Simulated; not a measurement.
# Iodine, solid I2 (Cmce): B3LYP after BLYP

Aim: see what exact exchange does to the levels, and what it costs. Spin polarisation is left out. The geometry was relaxed under BLYP beforehand and is kept. Exact exchange is dear, so the k-mesh is coarse, and BLYP is run on the same mesh for comparison.

Method: DFT, plane waves (420 eV) with PBE-made PAW files, scalar-relativistic; functionals as named at each step.

**1. The system as given**

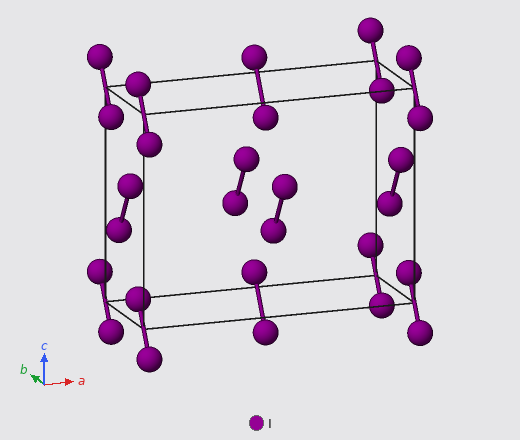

Start, viewed slightly off an axis; iodine purple. The conventional cell is drawn; the run uses a primitive one. Molecules are drawn whole.

As a file:

```cif
data_structure
_symmetry_space_group_name_H-M 'Cmce'
_symmetry_Int_Tables_number 64
_cell_length_a 12.9618
_cell_length_b 4.9879
_cell_length_c 10.0089
_cell_angle_alpha 90.000
_cell_angle_beta 90.000
_cell_angle_gamma 90.000
_cell_volume 647.10
loop_
_atom_site_label
_atom_site_type_symbol
_atom_site_symmetry_multiplicity
_atom_site_Wyckoff_symbol
_atom_site_fract_x
_atom_site_fract_y
_atom_site_fract_z
_atom_site_occupancy
I1 I 8 f 0.50000 0.14737 0.62117 1
```

**2. BLYP on the coarse mesh**

The run with BLYP.

Input file input.yaml:

```yaml
crystal:
  lattice:
    - [6.4808877652, -2.4939388359, 0.0]
    - [6.4808877652, 2.4939388359, 0.0]
    - [0.0, 0.0, 10.0089431546]
  atoms:
    - { symbol: I, position: [0.8526300055, 0.1473699945, 0.1211722215] }
    - { symbol: I, position: [0.6473699945, 0.3526300055, 0.6211722215] }
    - { symbol: I, position: [0.1473699945, 0.8526300055, 0.8788277785] }
    - { symbol: I, position: [0.3526300055, 0.6473699945, 0.3788277785] }
hamiltonian:
  xc: blyp
  pseudopotentials:
    kind: paw
    paw:
      I: "pseudopotentials/I.paw"
basis:
  ecutwfc: 420
  fft_grid_basis: typed
kpoints:
  mp_grid: { grid: [4, 4, 2], shift: [0, 0, 0] }
magnetization:
  spin_polarized: false
scf:
  occupations: { method: fermi_dirac, width: 0.1 }
```

What it wrote:

```text
Warning: RAYON_NUM_THREADS=4 ignored (pool sized by the plan → 4); use --threads N
Engine: dft, x86_64-unknown-linux-gnu
Pseudopotentials: kind: paw
Pseudopotential: I, paw, valence charge 17, recommended cutoff 420 eV (normal), <dir>
Functional definition: BLYP
  parameter beta = 0.0042
  parameter a = 0.04918
  parameter b = 0.132
  parameter c = 0.2533
  parameter d = 0.349
  exchange = b88_x(beta = beta)
  correlation = lyp_c(a = a, b = b, c = c, d = d)
Crystal: 4 atoms, lattice volume = 323.548 Å³
Basis set: ecut = 420 eV, 6357 PW (Γ), exchange–correlation on 96×96×144 points (8 copies of the dense FFT grid, shifted against one another)
Bands: 39, of which v1, the nominal top of the filled ones, is band 34 counted from 1 (33 counted from 0)
Symmetry: 8 space group operations
Space group: Cmce (ITA 64), of the structure as read, at distance tolerance 6.9e-5 Å
k-points: 14 of 32
Non-local potential: I, projectors of the file, l = 0: 2, l = 1: 2, l = 2: 2, l = 3: 2
PAW form: soft (Blöchl's): semilocal exchange-correlation on the pseudo side does not see the compensation charge
PAW frozen core: I, regenerated for the run's functional, and the local potential with it (the file was generated under x = pbe(κ = 0.804, μ = 0.2195149727645171), c = pbe(β = 0.06672455060314922))
PAW one-centre angular grid: I, 590 points (default); XC on 64 Gauss nodes
Initial density: superposition of atomic densities (neutral atoms: chi_scale 0, normalization atom), corrected by the library's trained network
Initial wavefunctions: pseudopotential atomic-orbital guess
Functional: x = b88, c = lyp
SCF iter   1: F=—  HF=-30123.000681 eV  |F-HF|=—  |Δ(HF+E_count)|=         —  Δρ=2.06e-3  dr2=1.09e-2  ethr=1.77e-3  ⟨swp⟩=10.2  Hψ=2595  notcnv=0
preconditioner: auto → Resta (q_TF=auto, 2.104 Å⁻¹)  ε∞=2.6  [insulator: Δε(μ)=1.063 eV  Ē_g=8.748 eV  σ=0.100 eV  W_gap=0.99  n_scr=54 (ndim 8)  ℏωp=10.9 eV  f_vac=0.455  D(μ)=0.05/eV (n_scr^D=0)  ε∞_Penn≈2.6  vacuum switching on, ρ_ref=5.6e-3 e/Å³]
SCF iter   2: F=—  HF=-30122.989164 eV  |F-HF|=—  |Δ(HF+E_count)|=   1.15e-2  Δρ=1.13e-3  dr2=2.14e-3  ethr=1.60e-5  ⟨swp⟩=3.9  Hψ=1337  notcnv=0
SCF iter   3: F=—  HF=-30122.989065 eV  |F-HF|=—  |Δ(HF+E_count)|=   9.99e-5  Δρ=2.79e-4  dr2=3.75e-4  ethr=3.15e-6  ⟨swp⟩=3.0  Hψ=1082  notcnv=0
SCF iter   4: F=—  HF=-30122.989826 eV  |F-HF|=—  |Δ(HF+E_count)|=   7.62e-4  Δρ=8.41e-5  dr2=4.23e-5  ethr=5.51e-7  ⟨swp⟩=3.0  Hψ=1083  notcnv=0
SCF iter   5: F=—  HF=-30122.990414 eV  |F-HF|=—  |Δ(HF+E_count)|=   5.88e-4  Δρ=2.10e-5  dr2=2.33e-6  ethr=6.22e-8  ⟨swp⟩=3.0  Hψ=1121  notcnv=0
SCF iter   6: F=—  HF=-30122.990445 eV  |F-HF|=—  |Δ(HF+E_count)|=   3.10e-5  Δρ=9.66e-6  dr2=6.38e-7  ethr=3.43e-9  ⟨swp⟩=2.0  Hψ=1026  notcnv=0
SCF iter   7: F=-30122.990445 eV  HF=-30122.990445 eV  |F-HF|=4.31e-8  |Δ(HF+E_count)|=   1.68e-7  Δρ=4.30e-6  dr2=8.23e-8  ethr=1.47e-10  ⟨swp⟩=1.6  Hψ=1504  notcnv=0
SCF 1 converged in 7 iterations: F = -30122.990445 eV  dr2 = 8.23e-8
SCF converged after 7 iterations
Free energy (F): -30122.990445 eV
Harris-Foulkes:  -30122.990445 eV  (|F-HF|=4.31e-8)
Internal energy: -30122.986606 eV  (E = F + TS)
E sigma→0 (E₀):  -30122.988526 eV
Entropy (-TS):   -0.003839 eV (-0.960 meV/atom)
Fermi energy:    0.320679 eV
--- Per-component energies (eV) ---
  E_band       = -1915.542424
  E_kinetic    = 753.011391
  E_local      = -12121.671154  (includes V_loc(G=0)·N_el)
  E_nonlocal   = -374.830362
  E_hartree    = 5986.353113
  E_xc         = -502.060896
  E_vxc        = -499.508650  (∫ρ·V_xc dr)
  E_paw        = -19337.513736  (= ΣΔE_a)
  E_vpaw       = -1645.258024  (= ΣTr[D̂ρ^β])
  E_aug_tail   = 0.000223  (compensation charges beyond the density's cutoff)
  E_ewald      = -4526.294243
  E_core_change = 0.019059  (= ΣΔE_core)
  E_smearing   = -0.003839  (= −TS)
  E_closure    = -0.000000  (closes the sum)
  Σ components = -30122.990445   (vs F -30122.990445, Δ=0.00e0)
```

Run time: 2.2 s. Hardware: 4 threads of an x86-64 CPU, shared host; peak memory 0.76 GiB.

**3. B3LYP on the coarse mesh**

The run with B3LYP.

input.yaml, as its differences from that of step 2:

```diff
@@ -11,3 +11,3 @@
 hamiltonian:
-  xc: blyp
+  xc: b3lyp
   pseudopotentials:
```

What it wrote:

```text
Warning: RAYON_NUM_THREADS=4 ignored (pool sized by the plan → 4); use --threads N
Engine: dft, x86_64-unknown-linux-gnu
Pseudopotentials: kind: paw
Pseudopotential: I, paw, valence charge 17, recommended cutoff 420 eV (normal), <dir>
Functional definition: B3LYP
  parameter a0 = 0.2
  parameter ax = 0.72
  parameter ac = 0.81
  exchange = (1 - a0 - ax)*slater_x + ax*b88_x + a0*exact_x
  correlation = (1 - ac)*vwn_rpa_c + ac*lyp_c
Crystal: 4 atoms, lattice volume = 323.548 Å³
Basis set: ecut = 420 eV, 6357 PW (Γ), exchange–correlation on 96×96×144 points (8 copies of the dense FFT grid, shifted against one another)
Bands: 41, of which v1, the nominal top of the filled ones, is band 34 counted from 1 (33 counted from 0)
Symmetry: 8 space group operations
Space group: Cmce (ITA 64), of the structure as read, at distance tolerance 6.9e-5 Å
k-points: 14 of 32
Non-local potential: I, projectors of the file, l = 0: 2, l = 1: 2, l = 2: 2, l = 3: 2
PAW form: soft (Blöchl's): semilocal exchange-correlation on the pseudo side does not see the compensation charge
PAW frozen core: I, regenerated for the run's functional, and the local potential with it (the file was generated under x = pbe(κ = 0.804, μ = 0.2195149727645171), c = pbe(β = 0.06672455060314922))
PAW one-centre angular grid: I, 590 points (default); XC on 64 Gauss nodes
Initial density: superposition of atomic densities (neutral atoms: chi_scale 0, normalization atom), corrected by the library's trained network
Initial wavefunctions: pseudopotential atomic-orbital guess
Functional: x = 0.1 slater + 0.9 b88, c = 0.19 vwn_rpa + 0.81 lyp, warm-up for x = 0.08 slater + 0.72 b88 + 0.2 exact, c = 0.19 vwn_rpa + 0.81 lyp
SCF iter   1: F=—  HF=-30100.116646 eV  |F-HF|=—  |Δ(HF+E_count)|=         —  Δρ=2.19e-3  dr2=9.21e-3  ethr=1.77e-3  ⟨swp⟩=15.8  Hψ=2678  notcnv=0  reapply=1
preconditioner: auto → none  [insulator: Δε(μ)=1.055 eV  Ē_g=9.569 eV  σ=0.100 eV  W_gap=0.99  n_scr=54 (ndim 8)  ℏωp=10.9 eV  f_vac=0.455  D(μ)=0.05/eV (n_scr^D=0)]
SCF iter   2: F=—  HF=-30100.109814 eV  |F-HF|=—  |Δ(HF+E_count)|=   6.83e-3  Δρ=1.00e-3  dr2=1.48e-3  ethr=1.35e-5  ⟨swp⟩=5.4  Hψ=1700  notcnv=0  defer=9
SCF iter   3: F=—  HF=-30100.110499 eV  |F-HF|=—  |Δ(HF+E_count)|=   6.85e-4  Δρ=2.42e-4  dr2=2.50e-4  ethr=2.18e-6  ⟨swp⟩=3.1  Hψ=1330  notcnv=0  defer=1
iter 4 solved again at ethr=7.50e-9 eV; its pass at ethr=3.68e-7 eV (dr2=5.10e-6 eV) is discarded
SCF iter   4: F=-30100.110489 eV  HF=-30100.110485 eV  |F-HF|=4.41e-6  |Δ(HF+E_count)|=   1.40e-5  Δρ=5.24e-5  dr2=5.34e-6  ethr=7.50e-9  ⟨swp⟩=3.8  Hψ=2791  notcnv=0
SCF 1 stopped early in 4 iterations: F = -30100.110489 eV  dr2 = 5.34e-6
Initial density: handed on by an earlier stage of this run
Initial wavefunctions: those handed on with the density
Functional: x = 0.08 slater + 0.72 b88 + 0.2 exact, c = 0.19 vwn_rpa + 0.81 lyp
Frozen-core exchange: fock
SCF iter   1: F=—  HF=-30113.482525 eV  |F-HF|=—  |Δ(HF+E_count)|=         —  Δρ=2.04e-3  dr2=1.32e-2  ethr=7.86e-8  ⟨swp⟩=15.2  Hψ=3121  notcnv=0
preconditioner: auto → none  [insulator: Δε(μ)=2.168 eV  Ē_g=11.110 eV  σ=0.100 eV  W_gap=1.00  n_scr=54 (ndim 8)  ℏωp=10.9 eV  f_vac=0.456  D(μ)=0.00/eV (n_scr^D=0)]
SCF iter   2: F=—  HF=-30113.478518 eV  |F-HF|=—  |Δ(HF+E_count)|=   4.01e-3  Δρ=8.09e-4  dr2=5.15e-3  ethr=7.86e-8  ⟨swp⟩=5.0  Hψ=2366  notcnv=0
SCF iter   3: F=—  HF=-30113.495474 eV  |F-HF|=—  |Δ(HF+E_count)|=   1.70e-2  Δρ=5.52e-4  dr2=1.15e-3  ethr=7.86e-8  ⟨swp⟩=5.0  Hψ=2119  notcnv=0
SCF iter   4: F=—  HF=-30113.495203 eV  |F-HF|=—  |Δ(HF+E_count)|=   2.71e-4  Δρ=7.95e-5  dr2=1.76e-4  ethr=7.86e-8  ⟨swp⟩=4.0  Hψ=1724  notcnv=0
SCF iter   5: F=—  HF=-30113.495934 eV  |F-HF|=—  |Δ(HF+E_count)|=   7.32e-4  Δρ=1.08e-4  dr2=4.14e-5  ethr=1.43e-8  ⟨swp⟩=4.5  Hψ=1909  notcnv=0  defer=3
SCF iter   6: F=-30113.495966 eV  HF=-30113.495968 eV  |F-HF|=1.90e-6  |Δ(HF+E_count)|=   3.34e-5  Δρ=3.19e-5  dr2=7.12e-6  ethr=1.43e-8  ⟨swp⟩=4.6  Hψ=1288  notcnv=0  defer=5
SCF 2 stopped early in 6 iterations: F = -30113.495966 eV  dr2 = 7.12e-6
hybrid outer 1: dexx = +2.302e-2 eV, tail = 1.38e-4 eV
Frozen-core exchange: fock
SCF iter   1: F=—  HF=-30113.495966 eV  |F-HF|=—  |Δ(HF+E_count)|=         —  Δρ=2.34e-5  dr2=1.46e-6  ethr=1.02e-6  ⟨swp⟩=6.6  Hψ=1256  notcnv=0
preconditioner: auto → none  [insulator: Δε(μ)=2.230 eV  Ē_g=11.130 eV  σ=0.100 eV  W_gap=1.00  n_scr=54 (ndim 8)  ℏωp=10.9 eV  f_vac=0.458  D(μ)=0.00/eV (n_scr^D=0)]
SCF iter   2: F=—  HF=-30113.495967 eV  |F-HF|=—  |Δ(HF+E_count)|=   6.75e-7  Δρ=1.06e-5  dr2=3.66e-7  ethr=1.93e-9  ⟨swp⟩=4.1  Hψ=1835  notcnv=0
SCF iter   3: F=-30113.495968 eV  HF=-30113.495968 eV  |F-HF|=2.48e-8  |Δ(HF+E_count)|=   5.60e-7  Δρ=4.73e-6  dr2=4.51e-8  ethr=3.08e-10  ⟨swp⟩=5.3  Hψ=1597  notcnv=0  defer=8
SCF 3 converged in 3 iterations: F = -30113.495968 eV  dr2 = 4.51e-8
hybrid outer 2: dexx = +7.781e-7 eV, tail = 1.26e-7 eV, Δε = 2.98e-3 eV (about 2.36e-4 eV left of the loop's levels)
hybrid SCF converged: 2 outer / 9 inner (+4 warm-up), last move |dexx| = 7.78e-7 eV, tail = 1.26e-7 eV
Stability not checked: this state was not tested for a lower state beside it, because the functional holds exact exchange (a hybrid, or Hartree-Fock), whose exchange loop this test does not read (fock_operator; see scf.lower_state_search)
Free energy (F): -30113.495968 eV
Frozen-core exchange: fock
Harris-Foulkes:  -30113.495968 eV  (|F-HF|=2.48e-8)
Internal energy: -30113.495950 eV  (E = F + TS)
E sigma→0 (E₀):  -30113.495959 eV
Entropy (-TS):   -0.000018 eV (-0.005 meV/atom)
Fermi energy:    -0.061831 eV
--- Per-component energies (eV) ---
  E_band       = -2071.989635
  E_kinetic    = 751.879861
  E_local      = -12120.234923  (includes V_loc(G=0)·N_el)
  E_nonlocal   = -372.042038
  E_hartree    = 5983.247407
  E_xc         = -415.677155
  E_vxc        = -412.932340  (∫ρ·V_xc dr)
  E_exx        = -182.088796  (= α·E_x^exact, valence–valence)
  E_paw        = -19231.354620  (= ΣΔE_a)
  E_vpaw       = -1520.979396  (= ΣTr[D̂ρ^β])
  E_aug_tail   = 0.000228  (compensation charges beyond the density's cutoff)
  E_ewald      = -4526.294243
  E_core_change = -0.931671  (= ΣΔE_core)
  E_smearing   = -0.000018  (= −TS)
  E_closure    = -0.000000  (closes the sum)
  Σ components = -30113.495968   (vs F -30113.495968, Δ=0.00e0)
--- Band table (eV; the first three rows and the last of 14) ---
  k-point 0: bands = ["-47.8329", "-47.8294", "-47.7651", "-47.7616", "-47.7161", "-47.7134", "-47.6972", "-47.6944", "-47.6659", "-47.6655", "-47.6470", "-47.6466", "-47.3500", "-47.3497", "-47.3490", "-47.3486", "-47.3484", "-47.3483", "-47.3472", "-47.3466", "-14.9165", "-14.4171", "-13.3138", "-12.4808", "-5.0938", "-4.1633", "-3.4489", "-3.1250", "-2.8338", "-2.7121", "-2.3392", "-2.1581", "-1.5490", "-1.3157", "1.0232", "1.6851"]
  k-point 1: bands = ["-47.8312", "-47.8312", "-47.7633", "-47.7633", "-47.7148", "-47.7148", "-47.6957", "-47.6957", "-47.6657", "-47.6657", "-47.6468", "-47.6468", "-47.3499", "-47.3499", "-47.3488", "-47.3488", "-47.3484", "-47.3484", "-47.3468", "-47.3468", "-14.7179", "-14.7179", "-12.8531", "-12.8531", "-4.7023", "-4.7023", "-3.2248", "-3.2248", "-2.7419", "-2.7419", "-2.0530", "-2.0530", "-1.6554", "-1.6554", "1.2445", "1.2445"]
  k-point 2: bands = ["-47.8323", "-47.8299", "-47.7646", "-47.7621", "-47.7156", "-47.7137", "-47.6967", "-47.6947", "-47.6658", "-47.6655", "-47.6470", "-47.6467", "-47.3500", "-47.3498", "-47.3488", "-47.3485", "-47.3484", "-47.3483", "-47.3471", "-47.3467", "-14.8056", "-14.4439", "-13.2183", "-12.6403", "-5.1567", "-4.6325", "-3.3245", "-3.3108", "-3.0911", "-2.8584", "-2.0709", "-1.9386", "-1.5251", "-1.4912", "1.2632", "1.6504"]
  k-point 13: bands = ["-47.8312", "-47.8312", "-47.7633", "-47.7633", "-47.7148", "-47.7148", "-47.6957", "-47.6957", "-47.6657", "-47.6657", "-47.6468", "-47.6468", "-47.3499", "-47.3499", "-47.3488", "-47.3488", "-47.3484", "-47.3484", "-47.3468", "-47.3468", "-14.7169", "-14.7169", "-12.8526", "-12.8526", "-4.7018", "-4.7018", "-3.2891", "-3.2891", "-2.7437", "-2.7437", "-2.0538", "-2.0538", "-1.6785", "-1.6785", "1.2501", "1.2501"]
  guard bands above this table: 5 of the run's 41 bands. The solve was not asked for them (output.publish_guard_bands: true or output.eigenvalues: true publishes all)
```

Wall time 67 s (4 threads of an x86-64 CPU, shared host); peak memory 6.2 GiB.

**4. Side by side**

```csv
functional,gap on the mesh,Fermi energy (eV),SCF cycles,exchange loops,CPU time
BLYP,1.06 eV,0.321,7,-,6.8 s
B3LYP,2.23 eV,-0.062,13,2,3.5 min
```

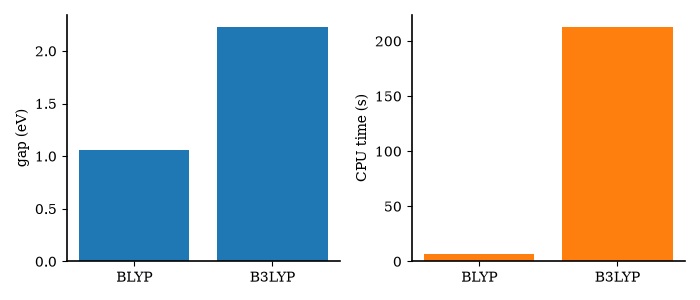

Gap and CPU time by functional.

**5. What came out**

| quantity | value |
| --- | --- |
| BLYP: gap | 1.06 eV |
| B3LYP: gap | 2.23 eV |
| B3LYP: SCF cycles, exchange loops | 13, 2 |
| B3LYP: CPU time over that of BLYP | 32 |

In words: Exact exchange widens the gap from 1.06 eV (BLYP) to 2.23 eV (B3LYP). The hybrid took 32 times as much CPU time as BLYP on the same settings. B3LYP needed 2 outer loops of the exchange operator. The cell taken over is 97 % larger than the measured one (41.15 Å³/atom, COD); without dispersion its layers, chains or molecules have drifted apart, so it no longer stands for the bulk solid. Band edges may lie between mesh points, so the true gap at this level can be smaller. Absolute energies differ from functional to functional, by eV per atom at times, and say nothing by themselves.
